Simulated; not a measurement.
## Single-point calculation, with input and output: GdZr

System: GdZr (P-6m2, 2 atoms in the cell).
Method: DFT, LDA, PAW with the program's default frozen-core files, scalar-relativistic, spin-polarised.

The structure derives from a Materials Project entry. It belongs to a series of runs on one base structure; here: collinear moments, PAW files. Figures and captions count atoms from 1; the log counts them from 0 in places.

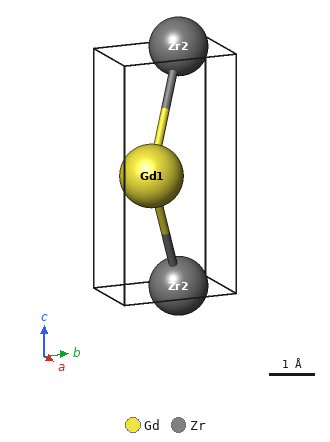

The input geometry (ball-and-stick view of the cell of the calculation, seen slightly off an axis; atoms are numbered from 1 in the order of the input).

Results in brief:

- outcome: converged
- space group (tolerance 0.01 Å): P-6m2 (187)
- electrons treated: 30
- free energy: −13204.0223 eV
- Fermi energy: 13.071 eV
- net moment of the cell: 7.30 μB
- integrated absolute moment: 7.40 μB
- pressure: −5.62 GPa
- largest force (length of the vector): under 0.001 eV/Å
- hardware: 2 threads of Arm Neoverse V2, 24 GiB of memory available, shared host
- wall time: 12 s (CPU time 23 s)
- peak memory: 0.47 GiB

Notes:

The cell is under a tension of 5.6 GPa at this level, so it is not at its equilibrium volume.

Input:
```yaml
crystal:
  lattice:
    - [3.3939075271, 0.0, 0.0]
    - [-1.6969537635, 2.9392101365, 0.0]
    - [0.0, 0.0, 5.446174]
  atoms:
    - { symbol: Gd, position: [0.6666666667, 0.3333333333, 0.5], spin: 7.0 }
    - { symbol: Zr, position: [0.3333333333, 0.6666666667, 0.0] }
magnetization:
  spin_polarized: true
kpoints:
  mp_grid: { grid: [10, 10, 6] }
scf:
  occupations: { method: fermi_dirac, width: 0.05 }
hamiltonian:
  xc: lda
  pseudopotentials: { kind: paw }
output:
  forces: true
  stress: true
  eigenvalues: true
  write_density: true
  write_potential: true
  elf: true
  volumetric_format: npy
```

Launched with:
```bash
dft run input.yaml --threads 2 --pin off --max-ram 3072MiB --backend cpu --events-out ev --progress --plain --runs-dir out
```

What the program printed:
```
Engine: dft, aarch64-unknown-linux-gnu
Pseudopotentials: kind: paw
Pseudopotential: Gd, paw, valence charge 18, recommended cutoff 420 eV (normal), Gd.paw
Pseudopotential: Zr, paw, valence charge 12, recommended cutoff 420 eV (normal), Zr.paw
Functional definition: SPW92
  exchange = slater_x
  correlation = pw_c
Crystal: 2 atoms, lattice volume = 54.328 Å³
Basis set: ecut = 420 eV, 1087 PW (Γ)
Bands: 23, of which v1, the nominal top of the filled ones, is band 15 counted from 1 (14 counted from 0)
Symmetry: 12 space group operations
Space group: P-6m2 (ITA 187), of the structure as read, at distance tolerance 3.8e-5 Å
Magnetic group: BNS 187.209 (UNI 1439), of the structure as read, at distance tolerance 3.8e-5 Å
k-points: 56 of 600 (time reversal used)
Non-local potential: Gd, projectors of the file, l = 0: 3, l = 1: 2, l = 2: 2, l = 3: 3
Non-local potential: Zr, projectors of the file, l = 0: 3, l = 1: 2, l = 2: 2, l = 3: 2
PAW form: soft (Blöchl's): semilocal exchange-correlation on the pseudo side does not see the compensation charge
PAW frozen core: Gd, regenerated for the run's functional, and the local potential with it (the file was generated under x = pbe(κ = 0.804, μ = 0.2195149727645171), c = pbe(β = 0.06672455060314922))
PAW frozen core: Zr, regenerated for the run's functional, and the local potential with it (the file was generated under x = pbe(κ = 0.804, μ = 0.2195149727645171), c = pbe(β = 0.06672455060314922))
PAW one-centre angular grid: Gd, 590 points (default); XC on 64 Gauss nodes
PAW one-centre angular grid: Zr, 590 points (default); XC on 64 Gauss nodes
Initial density: superposition of atomic densities (chi_scale 0.1, normalization cell)
Starting moments: Σ|m| = 7 μB on 1 of 2 sites
Initial wavefunctions: pseudopotential atomic-orbital guess
Functional: x = slater, c = lda
iter 1 solved again at ethr=1.81e-3 eV; its pass at ethr=3.10e-3 eV (dr2=5.44e-1 eV) is discarded
SCF iter   1: F=—  HF=-13203.931726 eV  |F-HF|=—  |Δ(HF+E_count)|=         —  Δρ=2.39e-2 (↑1.10e-2 ↓2.39e-2)  dr2=5.40e-1  dr2_m=7.26e-2  M=7.091 μB ∫|m|=7.138 μB  β_m=0.30  ethr=1.81e-3  ⟨swp⟩=1.0  Hψ=13039  notcnv=0
Mixer restart at iter 1: flushing history
preconditioner: auto → Kerker (q_TF=auto, 2.471 Å⁻¹)  [metal: Δε(μ)=0.004 eV  Ē_g=9.295 eV  σ=0.050 eV  W_gap=0.02  n_scr=22 (ndim 8)  ℏωp=22.5 eV  f_vac=0.000  D(μ)=4.16/eV (n_scr^D=42)]
spin=Collinear: Kerker preconditioning applied to the charge; magnetization (m = ρ↑ − ρ↓) channel mixes plain (no charge-response kernel on spin).
SCF iter   2: F=—  HF=-13203.932768 eV  |F-HF|=—  |Δ(HF+E_count)|=   1.04e-3  Δρ=2.00e-2 (↑8.33e-3 ↓2.00e-2)  dr2=2.99e-1  dr2_m=5.84e-2  M=7.108 μB ∫|m|=7.166 μB  β_m=0.54  ethr=1.80e-3  ⟨swp⟩=2.0  Hψ=3306  notcnv=0  defer=3
SCF iter   3: F=—  HF=-13203.999464 eV  |F-HF|=—  |Δ(HF+E_count)|=   6.67e-2  Δρ=8.47e-3 (↑2.29e-3 ↓8.47e-3)  dr2=5.49e-2  dr2_m=8.35e-3  M=7.208 μB ∫|m|=7.295 μB  β_m=0.71  ethr=9.96e-4  ⟨swp⟩=2.7  Hψ=5249  notcnv=0  defer=1
SCF iter   4: F=—  HF=-13204.026902 eV  |F-HF|=—  |Δ(HF+E_count)|=   2.74e-2  Δρ=2.66e-3 (↑2.66e-3 ↓1.27e-3)  dr2=8.08e-3  dr2_m=8.57e-4  M=7.276 μB ∫|m|=7.371 μB  β_m=0.59  ethr=1.83e-4  ⟨swp⟩=3.1  Hψ=5919  notcnv=0
SCF iter   5: F=—  HF=-13204.021925 eV  |F-HF|=—  |Δ(HF+E_count)|=   4.98e-3  Δρ=9.19e-4 (↑7.02e-4 ↓9.19e-4)  dr2=9.27e-4  dr2_m=1.19e-4  M=7.286 μB ∫|m|=7.382 μB  β_m=0.80  ethr=2.69e-5  ⟨swp⟩=2.7  Hψ=4921  notcnv=0
SCF iter   6: F=—  HF=-13204.022352 eV  |F-HF|=—  |Δ(HF+E_count)|=   4.27e-4  Δρ=1.63e-4 (↑1.50e-4 ↓1.63e-4)  dr2=4.13e-5  dr2_m=5.04e-6  M=7.298 μB ∫|m|=7.390 μB  β_m=0.90  ethr=3.09e-6  ⟨swp⟩=2.0  Hψ=4482  notcnv=0
SCF iter   7: F=—  HF=-13204.022349 eV  |F-HF|=—  |Δ(HF+E_count)|=   3.11e-6  Δρ=4.24e-5 (↑4.24e-5 ↓3.53e-5)  dr2=3.81e-6  dr2_m=2.73e-7  M=7.302 μB ∫|m|=7.393 μB  β_m=0.95  ethr=1.38e-7  ⟨swp⟩=2.0  Hψ=4171  notcnv=0
SCF iter   8: F=—  HF=-13204.022350 eV  |F-HF|=—  |Δ(HF+E_count)|=   5.72e-7  Δρ=1.51e-5 (↑1.41e-5 ↓1.51e-5)  dr2=2.83e-7  dr2_m=5.75e-8  M=7.304 μB ∫|m|=7.394 μB  β_m=0.97  ethr=1.27e-8  ⟨swp⟩=2.2  Hψ=3821  notcnv=0
SCF iter   9: F=—  HF=-13204.022350 eV  |F-HF|=—  |Δ(HF+E_count)|=   1.99e-7  Δρ=4.16e-6 (↑2.59e-6 ↓4.16e-6)  dr2=3.51e-8  dr2_m=2.14e-9  M=7.304 μB ∫|m|=7.394 μB  β_m=0.99  ethr=9.42e-10  ⟨swp⟩=2.0  Hψ=4178  notcnv=0
SCF iter  10: F=-13204.022350 eV  HF=-13204.022350 eV  |F-HF|=1.16e-10  |Δ(HF+E_count)|=   5.62e-9  Δρ=9.19e-7 (↑6.80e-7 ↓9.19e-7)  dr2=3.44e-10  dr2_m=2.48e-10  M=7.304 μB ∫|m|=7.394 μB  ethr=1.17e-10  ⟨swp⟩=6.0  Hψ=14415  notcnv=0
SCF 1 converged in 10 iterations: F = -13204.022350 eV  dr2 = 3.44e-10
  greatest PAW one-centre occupation: 0.998 electrons in one spin orbital (limit 2), on the Gd atom at site 0 (counted from 0), in its partial waves of l = 0
```

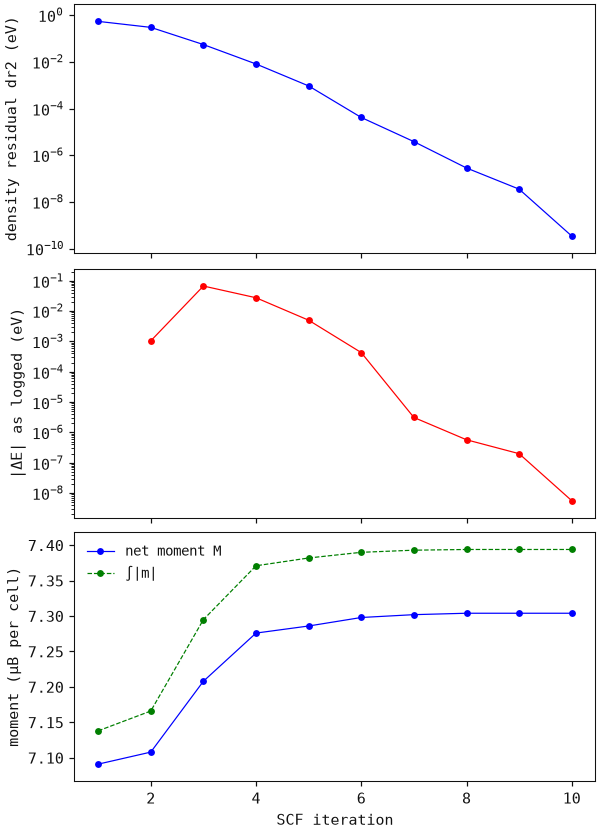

Convergence of the self-consistent field: density residual dr2, size of the energy change and magnetic moment against the SCF iteration. The residual falls at every step. The net moment goes from 7.1 to 7.3 μB per cell.

```
SCF converged after 10 iterations
Magnetization: 7.3044 μB (18.6522 up, 11.3478 down)
Absolute magnetization: 7.3961 μB (∫|ρ↑−ρ↓|, with the PAW one-centre terms)
Spin contamination: 0.0703 ħ² per cell (⟨S²⟩ above its minimum at these occupations)
Per-site moments (μB) at R_I (Å): [(7.140487899273106, 1.3838584348513772), (-0.021038671632707135, 1.3838584348513772)]
Free energy (F): -13204.022350 eV
Harris-Foulkes:  -13204.022350 eV  (|F-HF|=1.16e-10)
Internal energy: -13203.996470 eV  (E = F + TS)
E sigma→0 (E₀):  -13204.009410 eV
Entropy (-TS):   -0.025880 eV (-12.940 meV/atom)
Fermi energy:    13.071407 eV
--- Per-component energies (eV) ---
  E_band       = -115.766576
  E_kinetic    = 735.256980
  E_local      = -2752.278261  (includes V_loc(G=0)·N_el)
  E_nonlocal   = 382.706662
  E_hartree    = 1077.060074
  E_xc         = -390.490916
  E_vxc        = -441.418811  (∫ρ·V_xc dr)
  E_paw        = -9096.121989  (= ΣΔE_a)
  E_vpaw       = -194.152324  (= ΣTr[D̂ρ^β])
  E_aug_tail   = 0.000023  (compensation charges beyond the density's cutoff)
  E_ewald      = -3161.778475
  E_core_change = 1.649434  (= ΣΔE_core)
  E_smearing   = -0.025880  (= −TS)
  E_closure    = 0.000000  (closes the sum)
  Σ components = -13204.022350   (vs F -13204.022350, Δ=0.00e0)
--- Forces (eV/Å), atoms counted from 1 ---
  atom   1  Gd    -0.00000000    -0.00000000     0.00000000
  atom   2  Zr     0.00000000     0.00000000    -0.00000000
  max |Σ_I F_I| component: 9.25e-18 eV/Å
--- Stress (GPa, compression-positive) ---
       -5.489895      -0.000000       0.000000
       -0.000000      -5.489895      -0.000000
        0.000000      -0.000000      -5.883489
  P = ⅓ Tr σ = -5.6211 GPa (-56.211 kbar)
--- Band table (eV; the first three rows and the last of 112) ---
  k-point 0 ↑: bands = ["-35.6706", "-31.5348", "-13.8188", "-13.4798", "-13.4798", "-8.9770", "-8.5680", "-8.5680", "7.9222", "8.8320", "8.9758", "8.9825", "8.9825", "9.0481", "9.0481", "9.0862", "10.4952", "14.1796", "14.1796", "14.4032", "14.5881", "15.1268", "15.1268"]
  k-point 1 ↑: bands = ["-35.6705", "-31.5351", "-13.8112", "-13.4797", "-13.4797", "-8.9939", "-8.5683", "-8.5683", "8.1404", "8.8339", "8.9710", "8.9840", "8.9840", "9.0486", "9.0486", "9.0862", "10.4570", "14.1020", "14.1020", "14.1319", "14.3286", "14.8628", "14.8628"]
  k-point 2 ↑: bands = ["-35.6702", "-31.5357", "-13.7958", "-13.4794", "-13.4794", "-9.0278", "-8.5689", "-8.5689", "8.7378", "8.8389", "8.9629", "8.9873", "8.9873", "9.0493", "9.0493", "9.0862", "10.1986", "13.5860", "13.9306", "14.0233", "14.0233", "14.5299", "14.5299"]
  k-point 55 ↓: bands = ["-35.6336", "-28.4599", "-13.8288", "-13.7471", "-13.7467", "-7.1234", "-6.9156", "-6.6261", "11.9230", "12.1760", "12.4908", "12.9546", "13.1396", "13.8109", "13.8679", "13.9299", "14.0747", "14.0903", "14.1871", "14.2667", "14.6348", "15.9092", "16.2783"]
```

File v_z.tsv:
```
# z_ang	v_es[eV]	v_tot_up[eV]	v_tot_dn[eV]
# format = dft-planar-average/11
# xc	lda
# density_cutoff_ev	1680
# datasets	Gd=:simpson_from_first_knot:soft:shift=-1950392	Zr=:simpson_from_first_knot:soft:shift=-1684182
# lattice	3.393907527	-0.000000000	0.000000000
# lattice	-1.696953764	2.939210137	0.000000000
# lattice	0.000000000	0.000000000	5.446174000
# sites	2
# site	64	1.696953764	0.979736712	2.723087000
# site	40	0.000000000	1.959473424	0.000000000
0.000000	-2.774264e0	-1.567657e1	-1.572851e1
0.136154	-2.240090e0	-1.503580e1	-1.508207e1
0.272309	-7.049493e-1	-1.317318e1	-1.320510e1
0.408463	1.646413e0	-1.028335e1	-1.029779e1
0.544617	4.506488e0	-6.737199e0	-6.735519e0
0.680772	7.435453e0	-3.076262e0	-3.061060e0
0.816926	9.944883e0	1.089819e-1	1.369072e-1
0.953080	1.174541e1	2.452025e0	2.495474e0
1.089235	1.289661e1	3.972918e0	4.038441e0
1.225389	1.351413e1	4.786689e0	4.882948e0
1.361544	1.364848e1	4.955762e0	5.091868e0
1.497698	1.332179e1	4.498762e0	4.685193e0
1.633852	1.245578e1	3.317694e0	3.568082e0
1.770007	1.089077e1	1.240777e0	1.568512e0
1.906161	8.674982e0	-1.663434e0	-1.253094e0
2.042315	6.146761e0	-5.002814e0	-4.515976e0
2.178470	3.698790e0	-8.304730e0	-7.752845e0
2.314624	1.596568e0	-1.119884e1	-1.059206e1
2.450778	-1.774592e-2	-1.343515e1	-1.278339e1
2.586933	-1.044162e0	-1.484354e1	-1.416109e1
2.723087	-1.398530e0	-1.532369e1	-1.463027e1
2.859241	-1.044162e0	-1.484354e1	-1.416109e1
2.995396	-1.774592e-2	-1.343515e1	-1.278339e1
3.131550	1.596568e0	-1.119884e1	-1.059206e1
3.267704	3.698790e0	-8.304730e0	-7.752845e0
3.403859	6.146761e0	-5.002814e0	-4.515976e0
3.540013	8.674982e0	-1.663434e0	-1.253094e0
3.676167	1.089077e1	1.240777e0	1.568512e0
3.812322	1.245578e1	3.317694e0	3.568082e0
3.948476	1.332179e1	4.498762e0	4.685193e0
4.084631	1.364848e1	4.955762e0	5.091868e0
4.220785	1.351413e1	4.786689e0	4.882948e0
4.356939	1.289661e1	3.972918e0	4.038441e0
4.493094	1.174541e1	2.452025e0	2.495474e0
4.629248	9.944883e0	1.089819e-1	1.369072e-1
4.765402	7.435453e0	-3.076262e0	-3.061060e0
4.901557	4.506488e0	-6.737199e0	-6.735519e0
5.037711	1.646413e0	-1.028335e1	-1.029779e1
5.173865	-7.049493e-1	-1.317318e1	-1.320510e1
5.310020	-2.240090e0	-1.503580e1	-1.508207e1
```

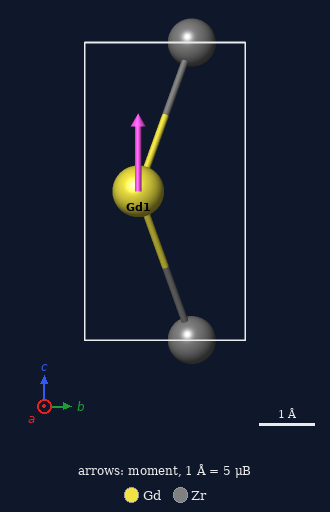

Magnetic moments of the sites as pink arrows (ball-and-stick view of the cell of the calculation, along the a axis; atoms are numbered from 1 in the order of the input); small moments hardly show. The run is collinear, so the axis drawn is arbitrary. Site moments: Gd1 (7.14 μB). They are counted near the atoms and needn't add up to the moment of the cell.

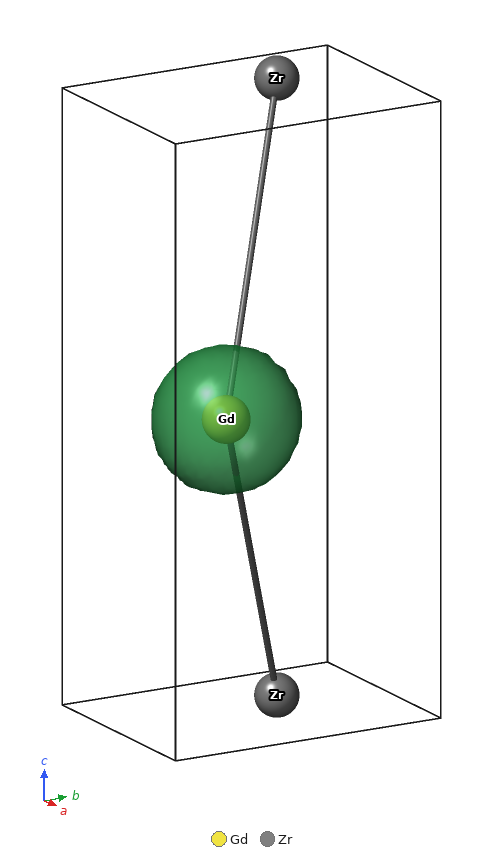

Isosurface of the spin density at +1.5 e/Å³ (green), seen slightly off an axis. Sticks mark near contacts. The outline is the cell set on symmetry axes. The cell of the calculation (2 atoms) carries 7.3 μB net. In a PAW calculation such maps are meaningful between the atoms, not at the nuclei.

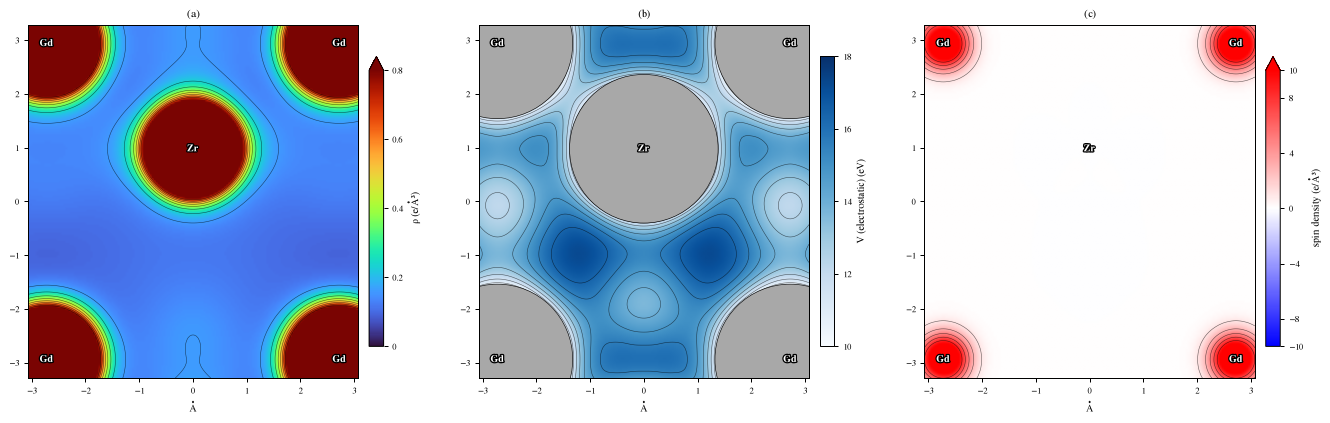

(a) valence charge density (pseudo); (b) electrostatic potential energy of an electron; (c) magnetisation density (up minus down) on the (110) plane of the conventional cell. Grey discs, where drawn, cover atomic cores. The section cuts through Gd and Zr sites. Gd–Zr (3.35 Å): ρ at the midpoint is about 0.14 e/Å³. Away from the nuclei the density in this plane falls to 0.09 e/Å³ at its lowest. The cell of the calculation (2 atoms) carries 7.3 μB net. Outside the cores the potential energy rises away from the atoms and is highest about 2.3 Å from the nearest atoms; outside the discs it spans about 7 eV, and its zero is arbitrary.
